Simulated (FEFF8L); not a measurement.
# EXAFS of LaMnSbO at the Mn K edge

LaMnSbO (space group P4/nmm, No. 129), a = 4.320 Å and c = 9.729 Å. The EXAFS of the Mn atoms was computed with FEFF from the structure: scattering paths within 5.9 Å, amplitude factor 1. Left: the oscillations, weighted by k². Right: the size of their Fourier transform over k from 3 to 14.5 1/Å. Ticks at the foot mark the neighbours' distances.

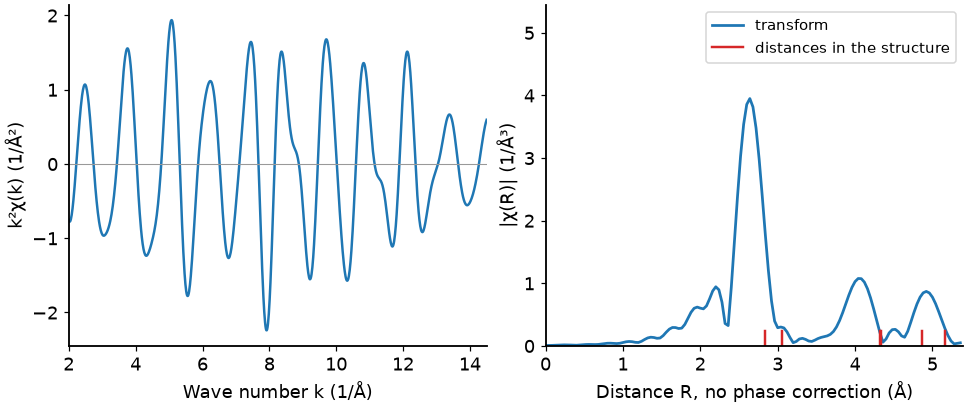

The nearest neighbours are four Sb at 2.84 Å, four Mn at 3.05 Å, four Mn at 4.32 Å and four La at 4.33 Å. The transform's peaks needn't stand at these distances: no phase correction is made, shells interfere, scattering over several neighbours adds peaks of its own, and a heavy neighbour alone can give two peaks. The highest peak lies at 2.64 Å. The damping is that of 77 K in a Debye model with an assumed Debye temperature of 240 K. One Debye temperature serves for all pairs, so stiff bonds are damped too much and soft ones too little. The cell comes from a calculation, not from diffraction.

Measured cost of this study's runs, whether or not they are used above (FEFF8L, LaMnSbO, core hole full), all on 1 thread of Arm Neoverse N1, shared host:

| run | wall time |
| --- | --- |
| EXAFS paths | 2.6 s |
| EXAFS from stored paths | 0.15 s |

Each time is that of one step. Some steps read the files of earlier runs, which need not all be listed here.
